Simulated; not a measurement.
# ZrPbO3: a test of stability by relaxation, part 3 of 3

The task, for ZrPbO3: break the symmetry and see whether a relaxation comes back.

DFT PBEsol, scalar-relativistic, plane waves, PAW. The steps go on from the part before.

### 7 The disturbed cell, one point

The input, input.yaml:

```yaml
crystal:
  lattice:
    - [4.1720392152, 0.0800826435, 0.2054085531]
    - [0.0800826435, 4.3414967968, -0.0907602591]
    - [0.2054085531, -0.0907602591, 3.9671164882]
  atoms:
    - { symbol: Zr, position: [-0.0485742505, 0.0038741604, 0.0151608535] }
    - { symbol: Pb, position: [0.5032112586, 0.5209265268, 0.4967566504] }
    - { symbol: O, position: [0.5151332785, 0.0366675849, -0.0025137119] }
    - { symbol: O, position: [0.0226779699, -0.0391093515, 0.4868722343] }
    - { symbol: O, position: [0.0075517434, 0.4776410794, 0.0037239737] }
basis:
  ecutwfc: 420
kpoints:
  mp_grid: { grid: [6, 6, 6] }
hamiltonian:
  xc: pbesol
scf:
  occupations: { method: gaussian, width: 0.05 }
output:
  forces: true
  stress: true
  eigenvalues: true
```

Command:

```bash
$ dft run input.yaml --threads 1 --pin off --max-ram 2560MiB --backend cpu --events-out ev --progress --plain --runs-dir out
```

What it wrote (excerpt; [...] marks lines left out):

```text
Warning: RAYON_NUM_THREADS=1 ignored (pool sized by the plan → 1); use --threads N
[...]
Pseudopotentials: kind: paw
Pseudopotential: Zr, paw, valence charge 12, recommended cutoff 420 eV (normal), Zr.paw
Pseudopotential: Pb, paw, valence charge 14, recommended cutoff 420 eV (normal), Pb.paw
Pseudopotential: O, paw, valence charge 6, recommended cutoff 420 eV (normal), O.paw
Functional definition: PBEsol
[...]
Crystal: 5 atoms, lattice volume = 71.610 Å³
[...]
  atom   2  Pb    -0.64548414     0.03544117     0.16821821
  atom   3  O     -3.31971296    -0.24451489    -0.11788753
  atom   4  O      0.34298249    -0.59835200     1.49438086
  atom   5  O     -0.21182611     0.89436352    -0.11175279
[...]
--- Stress (GPa, compression-positive) ---
       10.003649      -2.429846      -4.016928
       -2.429846      -5.516319       2.299649
       -4.016928       2.299650       8.414151
  P = ⅓ Tr σ = 4.3005 GPa (43.005 kbar)
--- Band table (eV; the first three rows and the last of 112) ---
[... band rows left out ...]
[...]
```

Run time: 16 s. Hardware: 1 thread of Arm Neoverse V2, shared host; peak memory 0.43 GiB.

### 8 Relaxation of the disturbed structure

Edit input.yaml of step 7 so:

```diff
@@ -23 +23,10 @@
   eigenvalues: true
+  write_density: true
+  write_potential: true
+  elf: true
+  volumetric_format: npy
+relax:
+  adjacent_minimum: "off"
+  f_tol: 0.01
+  max_steps: 80
+  cell: { stress_tol: 0.1 }
```

Command:

```bash
$ dft run input.yaml --threads 1 --pin off --max-ram 2560MiB --backend cpu --events-out ev --progress --plain --runs-dir out
```

What it wrote:

```text
Warning: RAYON_NUM_THREADS=1 ignored (pool sized by the plan → 1); use --threads N
[... 8 set-up lines as earlier in the session ...]
Crystal: 5 atoms, lattice volume = 71.610 Å³
Basis set: ecut = 420 eV, 1391 PW (Γ), exchange–correlation on 60×60×54 points (8 copies of the dense FFT grid, shifted against one another)
Bands: 27, of which v1, the nominal top of the filled ones, is band 22 counted from 1 (21 counted from 0)
[... 1 set-up line as earlier in the session ...]
Space group: P1 (ITA 1), of the structure as read, at distance tolerance 4.2e-5 Å
k-points: 112 of 216 (time reversal used)
[... 13 set-up lines as earlier in the session ...]
SCF iter   1: F=—  HF=-17570.041654 eV  |F-HF|=—  |Δ(HF+E_count)|=         —  Δρ=1.73e-2  dr2=1.91e-1  ethr=1.77e-3  ⟨swp⟩=6.5  Hψ=14726  notcnv=0
preconditioner: auto → Resta (q_TF=auto, 2.516 Å⁻¹)  ε∞=4.3  [insulator: Δε(μ)=1.592 eV  Ē_g=15.692 eV  σ=0.050 eV  W_gap=1.00  n_scr=18 (ndim 8)  ℏωp=28.4 eV  f_vac=0.000  D(μ)=0.00/eV (n_scr^D=0)  ε∞_Penn≈4.3]
SCF iter   2: F=—  HF=-17570.002654 eV  |F-HF|=—  |Δ(HF+E_count)|=   3.90e-2  Δρ=4.51e-3  dr2=1.60e-2  ethr=4.34e-4  ⟨swp⟩=2.3  Hψ=4750  notcnv=0  defer=112
SCF iter   3: F=—  HF=-17569.999373 eV  |F-HF|=—  |Δ(HF+E_count)|=   3.28e-3  Δρ=1.06e-3  dr2=6.75e-4  ethr=3.64e-5  ⟨swp⟩=2.0  Hψ=3979  notcnv=0  defer=112
SCF iter   4: F=—  HF=-17569.999270 eV  |F-HF|=—  |Δ(HF+E_count)|=   1.03e-4  Δρ=1.40e-4  dr2=1.14e-5  ethr=1.53e-6  ⟨swp⟩=2.1  Hψ=4223  notcnv=0  defer=112
SCF iter   5: F=—  HF=-17569.999160 eV  |F-HF|=—  |Δ(HF+E_count)|=   1.10e-4  Δρ=3.46e-5  dr2=8.85e-7  ethr=2.58e-8  ⟨swp⟩=2.0  Hψ=5032  notcnv=0  defer=112
SCF iter   6: F=-17569.999160 eV  HF=-17569.999160 eV  |F-HF|=4.27e-8  |Δ(HF+E_count)|=   8.86e-9  Δρ=1.04e-5  dr2=7.59e-8  ethr=2.27e-10  ⟨swp⟩=13.5  Hψ=22355  notcnv=0
SCF 1 converged in 6 iterations: F = -17569.999160 eV  dr2 = 7.59e-8
relax step   1: F+E_penalty+E_count = -17569.99916021 eV  Δ(F+E_penalty+E_count) = +0.000e0 eV  max|allowed force component| = 3.834e0 eV/Å  Δτ_max = 0.0000 Å  P = +4.300 GPa  Ω = 71.610 Å³  (6 SCF iters, dr2 threshold 1.00e-7 eV, accepted)
Crystal: 5 atoms, lattice volume = 71.490 Å³
Basis set: ecut = 420 eV, 1387 PW (Γ), exchange–correlation on 60×60×54 points (8 copies of the dense FFT grid, shifted against one another)
[... 2 set-up lines as earlier in the session ...]
iter 1 solved again at ethr=3.25e-4 eV; its pass at ethr=3.10e-3 eV (dr2=1.43e-1 eV) is discarded
SCF iter   1: F=—  HF=-17570.710705 eV  |F-HF|=—  |Δ(HF+E_count)|=         —  Δρ=1.65e-2  dr2=1.43e-1  ethr=3.25e-4  ⟨swp⟩=1.3  Hψ=21613  notcnv=0
preconditioner: auto → Resta (q_TF=auto, 2.516 Å⁻¹)  ε∞=4.3  [insulator: Δε(μ)=2.133 eV  Ē_g=15.780 eV  σ=0.050 eV  W_gap=1.00  n_scr=18 (ndim 8)  ℏωp=28.5 eV  f_vac=0.000  D(μ)=0.00/eV (n_scr^D=0)  ε∞_Penn≈4.3]
SCF iter   2: F=—  HF=-17570.677486 eV  |F-HF|=—  |Δ(HF+E_count)|=   3.32e-2  Δρ=7.89e-3  dr2=3.19e-2  ethr=3.25e-4  ⟨swp⟩=2.6  Hψ=5253  notcnv=0
SCF iter   3: F=—  HF=-17570.669385 eV  |F-HF|=—  |Δ(HF+E_count)|=   8.10e-3  Δρ=1.03e-3  dr2=7.05e-4  ethr=7.25e-5  ⟨swp⟩=2.2  Hψ=5754  notcnv=0
SCF iter   4: F=—  HF=-17570.669351 eV  |F-HF|=—  |Δ(HF+E_count)|=   3.47e-5  Δρ=2.23e-4  dr2=3.52e-5  ethr=1.60e-6  ⟨swp⟩=2.5  Hψ=5067  notcnv=0
SCF iter   5: F=—  HF=-17570.669307 eV  |F-HF|=—  |Δ(HF+E_count)|=   4.39e-5  Δρ=5.43e-5  dr2=2.33e-6  ethr=8.00e-8  ⟨swp⟩=2.3  Hψ=4588  notcnv=0
SCF iter   6: F=-17570.669307 eV  HF=-17570.669307 eV  |F-HF|=2.86e-8  |Δ(HF+E_count)|=   1.48e-7  Δρ=1.18e-5  dr2=1.15e-7  ethr=1.14e-9  ⟨swp⟩=11.1  Hψ=24281  notcnv=0
SCF 2 converged in 6 iterations: F = -17570.669307 eV  dr2 = 1.15e-7
relax step   2: F+E_penalty+E_count = -17570.66930701 eV  Δ(F+E_penalty+E_count) = -6.701e-1 eV  max|allowed force component| = 1.736e0 eV/Å  Δτ_max = 0.1477 Å  P = +0.539 GPa  Ω = 71.490 Å³  energy of the carried Pulay correction = +4.284e-4 eV  (6 SCF iters, dr2 threshold 5.00e-7 eV, accepted)
Crystal: 5 atoms, lattice volume = 70.220 Å³
Basis set: ecut = 420 eV, 1357 PW (Γ), exchange–correlation on 60×60×54 points (8 copies of the dense FFT grid, shifted against one another)
iter 1 solved again at ethr=2.52e-4 eV; its pass at ethr=3.10e-3 eV (dr2=1.11e-1 eV) is discarded
SCF iter   1: F=—  HF=-17570.936995 eV  |F-HF|=—  |Δ(HF+E_count)|=         —  Δρ=1.26e-2  dr2=1.12e-1  ethr=2.52e-4  ⟨swp⟩=1.6  Hψ=21207  notcnv=0
preconditioner: auto → Resta (q_TF=auto, 2.524 Å⁻¹)  ε∞=4.2  [insulator: Δε(μ)=2.556 eV  Ē_g=15.977 eV  σ=0.050 eV  W_gap=1.00  n_scr=18 (ndim 8)  ℏωp=28.7 eV  f_vac=0.000  D(μ)=0.00/eV (n_scr^D=0)  ε∞_Penn≈4.2]
SCF iter   2: F=—  HF=-17570.911592 eV  |F-HF|=—  |Δ(HF+E_count)|=   2.54e-2  Δρ=6.39e-3  dr2=3.06e-2  ethr=2.52e-4  ⟨swp⟩=2.9  Hψ=5443  notcnv=0
SCF iter   3: F=—  HF=-17570.903150 eV  |F-HF|=—  |Δ(HF+E_count)|=   8.44e-3  Δρ=9.63e-4  dr2=8.42e-4  ethr=6.94e-5  ⟨swp⟩=2.4  Hψ=5074  notcnv=0  defer=1
SCF iter   4: F=—  HF=-17570.903068 eV  |F-HF|=—  |Δ(HF+E_count)|=   8.19e-5  Δρ=2.79e-4  dr2=5.46e-5  ethr=1.91e-6  ⟨swp⟩=2.4  Hψ=4717  notcnv=0  defer=1
SCF iter   5: F=—  HF=-17570.903076 eV  |F-HF|=—  |Δ(HF+E_count)|=   8.52e-6  Δρ=6.35e-5  dr2=3.06e-6  ethr=1.24e-7  ⟨swp⟩=2.1  Hψ=4323  notcnv=0  defer=1
SCF iter   6: F=-17570.903077 eV  HF=-17570.903077 eV  |F-HF|=2.00e-8  |Δ(HF+E_count)|=   2.80e-7  Δρ=1.52e-5  dr2=1.87e-7  ethr=1.14e-9  ⟨swp⟩=11.9  Hψ=25153  notcnv=0
SCF 3 converged in 6 iterations: F = -17570.903077 eV  dr2 = 1.87e-7
relax step   3: F+E_penalty+E_count = -17570.90307665 eV  Δ(F+E_penalty+E_count) = -2.338e-1 eV  max|allowed force component| = 4.023e-1 eV/Å  Δτ_max = 0.1946 Å  P = +4.127 GPa  Ω = 70.220 Å³  energy of the carried Pulay correction = +5.026e-3 eV  (6 SCF iters, dr2 threshold 5.00e-7 eV, accepted)
[... from here on, the SCF cycles and remarks between the steps are left out ...]
relax step   4: F+E_penalty+E_count = -17571.01057453 eV  Δ(F+E_penalty+E_count) = -1.075e-1 eV  max|allowed force component| = 2.388e-1 eV/Å  Δτ_max = 0.2000 Å  P = -0.629 GPa  Ω = 72.409 Å³  energy of the carried Pulay correction = -2.844e-3 eV  (6 SCF iters, dr2 threshold 5.00e-7 eV, accepted)
relax step   5: F+E_penalty+E_count = -17571.03406277 eV  Δ(F+E_penalty+E_count) = -2.349e-2 eV  max|allowed force component| = 4.442e-2 eV/Å  Δτ_max = 0.1635 Å  P = +0.203 GPa  Ω = 72.288 Å³  energy of the carried Pulay correction = -2.417e-3 eV  (7 SCF iters, dr2 threshold 5.00e-7 eV, accepted)
relax step   6: F+E_penalty+E_count = -17571.03529049 eV  Δ(F+E_penalty+E_count) = -1.228e-3 eV  max|allowed force component| = 3.938e-3 eV/Å  Δτ_max = 0.0155 Å  P = -0.048 GPa  Ω = 72.294 Å³  energy of the carried Pulay correction = -2.436e-3 eV  (5 SCF iters, dr2 threshold 5.00e-7 eV, accepted)
relax step   7: F+E_penalty+E_count = -17571.03538006 eV  Δ(F+E_penalty+E_count) = -8.957e-5 eV  max|allowed force component| = 8.850e-4 eV/Å  Δτ_max = 0.0025 Å  P = -0.001 GPa  Ω = 72.276 Å³  energy of the carried Pulay correction = -2.371e-3 eV  (6 SCF iters, dr2 threshold 2.84e-8 eV, accepted)
relax step   8: F+E_penalty+E_count = -17571.06160180 eV  Δ(F+E_penalty+E_count) = -2.622e-2 eV  max|allowed force component| = 4.792e-3 eV/Å  Δτ_max = 0.0000 Å  P = +0.407 GPa  Ω = 72.276 Å³  stress off target by 1.39e0 GPa  SCF on the basis re-selected at this cell (its energy is not comparable with the rows above)  (7 SCF iters)
relax step   9: F+E_penalty+E_count = -17571.06419180 eV  Δ(F+E_penalty+E_count) = -2.590e-3 eV  max|allowed force component| = 4.117e-3 eV/Å  Δτ_max = 0.0170 Å  P = +0.116 GPa  Ω = 72.502 Å³  energy of the carried Pulay correction = -6.987e-4 eV  (6 SCF iters, dr2 threshold 5.00e-7 eV, accepted)
relax step  10: F+E_penalty+E_count = -17571.06399243 eV  Δ(F+E_penalty+E_count) = +1.994e-4 eV  max|allowed force component| = 6.382e-4 eV/Å  Δτ_max = 0.0027 Å  P = -0.001 GPa  Ω = 72.575 Å³  energy of the carried Pulay correction = -9.512e-4 eV  (6 SCF iters, dr2 threshold 7.67e-8 eV, accepted)
iter 1 solved again at ethr=1.49e-8 eV; its pass at ethr=3.10e-3 eV (dr2=6.57e-6 eV) is discarded
SCF iter   1: F=—  HF=-17571.065237 eV  |F-HF|=—  |Δ(HF+E_count)|=         —  Δρ=1.03e-4  dr2=6.46e-7  ethr=1.49e-8  ⟨swp⟩=3.8  Hψ=24177  notcnv=0
preconditioner: auto → Resta (q_TF=auto, 2.510 Å⁻¹)  ε∞=4.2  [insulator: Δε(μ)=3.006 eV  Ē_g=15.844 eV  σ=0.050 eV  W_gap=1.00  n_scr=18 (ndim 8)  ℏωp=28.2 eV  f_vac=0.002  D(μ)=0.00/eV (n_scr^D=0)  ε∞_Penn≈4.2]
SCF iter   2: F=—  HF=-17571.065172 eV  |F-HF|=—  |Δ(HF+E_count)|=   6.50e-5  Δρ=5.24e-5  dr2=1.82e-7  ethr=1.47e-9  ⟨swp⟩=2.0  Hψ=5488  notcnv=0
SCF iter   3: F=—  HF=-17571.065176 eV  |F-HF|=—  |Δ(HF+E_count)|=   4.08e-6  Δρ=1.43e-5  dr2=6.17e-8  ethr=4.13e-10  ⟨swp⟩=2.0  Hψ=5031  notcnv=0
SCF iter   4: F=—  HF=-17571.065176 eV  |F-HF|=—  |Δ(HF+E_count)|=   1.31e-7  Δρ=1.21e-6  dr2=4.09e-10  ethr=1.40e-10  ⟨swp⟩=2.0  Hψ=4765  notcnv=0
SCF iter   5: F=-17571.065176 eV  HF=-17571.065176 eV  |F-HF|=4.73e-11  |Δ(HF+E_count)|=  5.02e-10  Δρ=3.52e-7  dr2=5.83e-11  ethr=1.00e-12  ⟨swp⟩=7.9  Hψ=16739  notcnv=0
SCF 11 converged in 5 iterations: F = -17571.065176 eV  dr2 = 5.83e-11
relax step  11: F+E_penalty+E_count = -17571.06517632 eV  Δ(F+E_penalty+E_count) = -1.184e-3 eV  max|allowed force component| = 8.344e-4 eV/Å  Δτ_max = 0.0000 Å  P = +0.006 GPa  Ω = 72.575 Å³  stress off target by 7.10e-2 GPa  SCF on the basis re-selected at this cell (its energy is not comparable with the rows above)  (5 SCF iters)
basis re-selected at this cell: Δ(F+E_penalty+E_count) = -1.184e-3 eV, ΔP = +0.007 GPa vs the last step (what re-selecting the basis moved, of the pressure what is left beyond the Pulay correction that the steps carried, after the strain that the cell walked since its last selection, with what the two solves' SCF thresholds leave and, on support functions, any second-order correction that the steps lacked; it is no measure of the basis error at this ecutwfc). This SCF's stress stands 7.10e-2 GPa from its target on what of the cell is left free (relax.cell.stress_tol is 1.00e-1 GPa) and its largest allowed force component is 8.34e-4 eV/Å (relax.f_tol is 1.00e-2 eV/Å): within both
SCF converged after 5 iterations
Free energy (F): -17571.065176 eV
Harris-Foulkes:  -17571.065176 eV  (|F-HF|=4.73e-11)
Internal energy: -17571.065176 eV  (E = F + TS)
E sigma→0 (E₀):  -17571.065176 eV
Fermi energy:    10.787475 eV
--- Per-component energies (eV) ---
  E_band       = -137.062731
  E_kinetic    = 1146.808706
  E_local      = -2643.210873  (includes V_loc(G=0)·N_el)
  E_nonlocal   = 574.521156
  E_hartree    = 954.440934
  E_xc         = -600.590749
  E_vxc        = -606.641625  (∫ρ·V_xc dr)
  E_paw        = -13608.650597  (= ΣΔE_a)
  E_vpaw       = -517.429485  (= ΣTr[D̂ρ^β])
  E_aug_tail   = 0.007410  (compensation charges beyond the density's cutoff)
  E_ewald      = -3394.724866
  E_core_change = 0.333701  (= ΣΔE_core)
  E_smearing   = -0.000000  (= −TS)
  E_closure    = -0.000000  (closes the sum)
  Σ components = -17571.065176   (vs F -17571.065176, Δ=0.00e0)
--- Forces (eV/Å), atoms counted from 1 ---
  atom   1  Zr    -0.00017588    -0.00003482     0.00070389
  atom   2  Pb    -0.00012719    -0.00048744    -0.00000066
  atom   3  O     -0.00012607    -0.00009265    -0.00043324
  atom   4  O      0.00018675    -0.00021767     0.00036252
  atom   5  O      0.00024003     0.00083485    -0.00063033
  max |Σ_I F_I| component: 2.37e-6 eV/Å
--- Stress (GPa, compression-positive) ---
        0.003485      -0.008017      -0.039684
       -0.008017      -0.028157       0.019032
       -0.039684       0.019032       0.041915
  P = ⅓ Tr σ = 0.0057 GPa (0.057 kbar)
--- Band table (eV; the first three rows and the last of 112) ---
  k-point 0: bands = ["-37.8542", "-16.0781", "-16.0777", "-16.0589", "-7.7980", "-7.2032", "-7.1962", "-5.8941", "-5.8940", "-5.8244", "-5.6096", "-5.6087", "3.3774", "6.5455", "6.5961", "6.5984", "7.8949", "7.8986", "8.0479", "8.2209", "8.4666", "8.4746", "13.1000", "13.1116", "13.5672", "15.2473", "15.2604"]
  k-point 1: bands = ["-37.8534", "-16.1402", "-16.0765", "-16.0601", "-7.6910", "-7.1966", "-7.0732", "-5.8989", "-5.8883", "-5.8212", "-5.6040", "-5.5920", "3.1155", "6.4379", "6.5851", "6.6088", "7.7726", "7.8296", "8.0128", "8.0540", "8.3765", "8.5211", "13.1495", "13.5309", "13.6361", "14.5409", "15.4189"]
  k-point 2: bands = ["-37.8517", "-16.2646", "-16.0735", "-16.0572", "-7.5474", "-7.1967", "-6.7455", "-5.9056", "-5.8749", "-5.8105", "-5.5956", "-5.5407", "2.6897", "5.8214", "6.4708", "6.5242", "7.5512", "7.5596", "7.8609", "8.1420", "8.5587", "8.7657", "13.0538", "13.3172", "14.1690", "14.2891", "15.8067"]
  k-point 111: bands = ["-37.8444", "-16.3079", "-16.3066", "-16.2937", "-6.6796", "-6.6768", "-6.6098", "-5.8254", "-5.8249", "-5.5452", "-5.2200", "-5.2184", "2.6057", "4.7384", "4.7441", "5.4290", "5.4620", "5.4691", "6.2768", "8.9196", "8.9211", "9.1523", "15.3537", "15.3849", "15.3883", "15.9394", "15.9417"]
--- Relaxed structure (9 steps of the walk, 9 accepted, 2 SCFs on fresh bases) ---
  F+E_penalty+E_count = -17571.06517632 eV   max|allowed force component| = 8.344e-4 eV/Å   (the final SCF, on the basis selected at the relaxed cell)
  cell:  # Å, volume = 72.5755 Å³
    - [4.1713610231647635, -0.020767677690006238, -0.020493576376202305]
    - [-0.02229598211680161, 4.173135758457205, 0.022271625516920412]
    - [-0.019318302954311667, 0.01957609439258251, 4.169479344811083]
  atoms:
    - { symbol: Zr, position: [-0.01040213681310344, 0.010562101658007594, 0.010217895733240064] }
    - { symbol: Pb, position: [0.43826246180435285, 0.562115915480602, 0.5614499514990281] }
    - { symbol: O, position: [0.5066435542131119, -0.03295266224060772, -0.03256791117201305] }
    - { symbol: O, position: [0.0327943107272355, -0.03299286810649542, 0.4934109685381121] }
    - { symbol: O, position: [0.03270180996840355, 0.4932675132084938, -0.032510904598367044] }
```

Run time: 4.6 min. Hardware: 1 thread of Arm Neoverse V2, shared host; peak memory 0.47 GiB.

Relaxation path:

```csv
step,energy from step 1 (eV/cell),largest force component (eV/Å),pressure (GPa),volume (Å³)
1,0.0000,3.8340,4.30,71.61
2,-0.6701,1.7361,0.54,71.49
3,-0.9039,0.4023,4.13,70.22
4,-1.0114,0.2388,-0.63,72.41
5,-1.0349,0.0444,0.20,72.29
6,-1.0361,0.0039,-0.05,72.29
7,-1.0362,0.0009,0.00,72.28
8,-1.0624,0.0048,0.41,72.28
9,-1.0650,0.0041,0.12,72.50
10,-1.0648,0.0006,0.00,72.58
11,-1.0660,0.0008,0.01,72.58
```

Step 1 is the start. Steps 8, 11 each repeat the geometry before them on a plane-wave basis chosen anew, so the energy can jump there without any move.

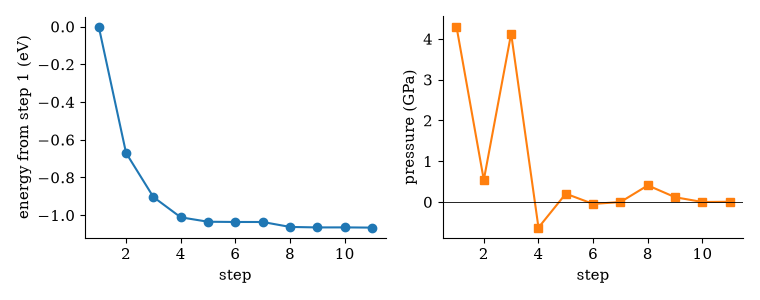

Energy and pressure along the relaxation.

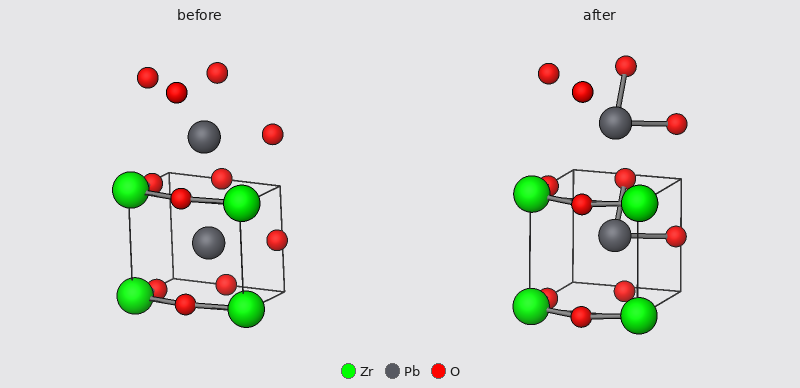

The structure before (left) and after (right) the relaxation, drawn at the same scale.

|  | before | after | change |
| --- | --- | --- | --- |
| a (Å) | 4.178 | 4.171 | -0.2 % |
| b (Å) | 4.343 | 4.173 | -3.9 % |
| c (Å) | 3.973 | 4.170 | +4.9 % |
| α (°) | 92.45 | 89.42 | -3.3 % |
| β (°) | 84.25 | 90.55 | +7.5 % |
| γ (°) | 87.91 | 90.59 | +3.1 % |
| volume (Å³/atom) | 14.32 | 14.52 | +1.3 % |
| shortest distance (Å) | 1.832 | 2.027 | +10.7 % |
| space group (0.01 Å) | P1 | R3m | changed |

Axes a, b and c in the maps are those of this run's conventional cell (a, b, c = 5.870, 5.870, 7.297 Å).

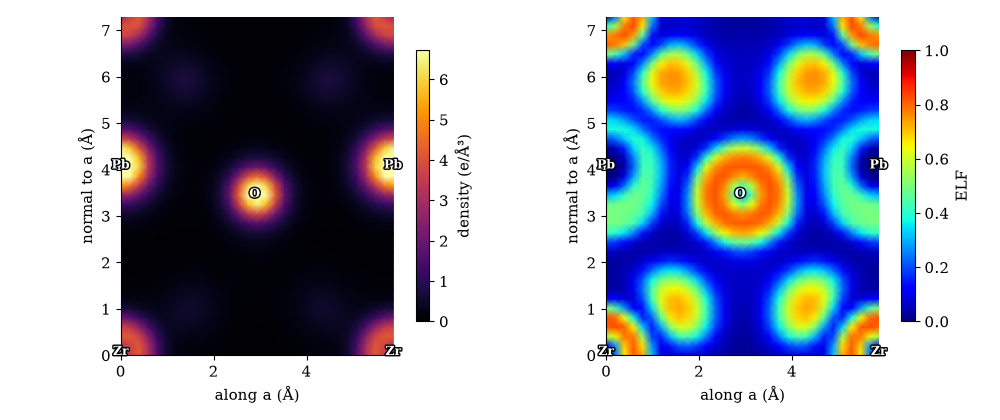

Density (left) and ELF (right) in a lattice plane of the grid's cell (edges 5.87 and 7.30 Å, at 0.000 of the third edge), which holds Zr and Pb and O. Only atoms in the plane are labelled; the density scale stops at 6.72 e/Å³. Both are smooth fields of the valence electrons: close to the nuclei they are not physical.

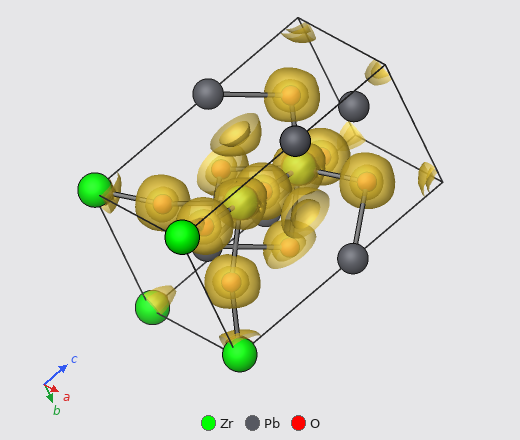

Surface of ELF = 0.78, drawn in one cell.

Outside the cores ELF peaks at 0.84 in the shell around O, 0.6 Å from O.

### 9 Outcome

This closing draws on all 3 parts. Changes of volume or cell count from the first structure of part 1.

| quantity | value |
| --- | --- |
| cost of the disturbance (test of stability by relaxation, step 3) | 2225.8 meV/atom |
| end of the relaxation, from the reference (test of stability by relaxation, step 3) | -50.5 meV/atom |
| final space group (test of stability by relaxation, step 3) | R3m (tolerance 0.05 Å; reference Pm-3m) |
| volume change (test of stability by relaxation, step 3) | +2.19 % |
| cost of the disturbance (test of stability by relaxation, step 6) | 162.7 meV/atom |
| end of the relaxation, from the reference (test of stability by relaxation, step 6) | -50.5 meV/atom |
| final space group (test of stability by relaxation, step 6) | R3m (tolerance 0.05 Å; reference Pm-3m) |
| volume change (test of stability by relaxation, step 6) | +2.18 % |

**Reading.** Test of stability by relaxation, step 3: it ends 50.5 meV/atom below the reference in R3m: the more symmetric structure was not the lowest nearby. Test of stability by relaxation, step 6: it ends 50.5 meV/atom below the reference in R3m: the more symmetric structure was not the lowest nearby. These runs have no spin-orbit coupling; with Pb it would split and shift bands. Where forces pass 15 eV/Å atoms stand far too close, the PAW spheres overlap strongly and those numbers are rough.
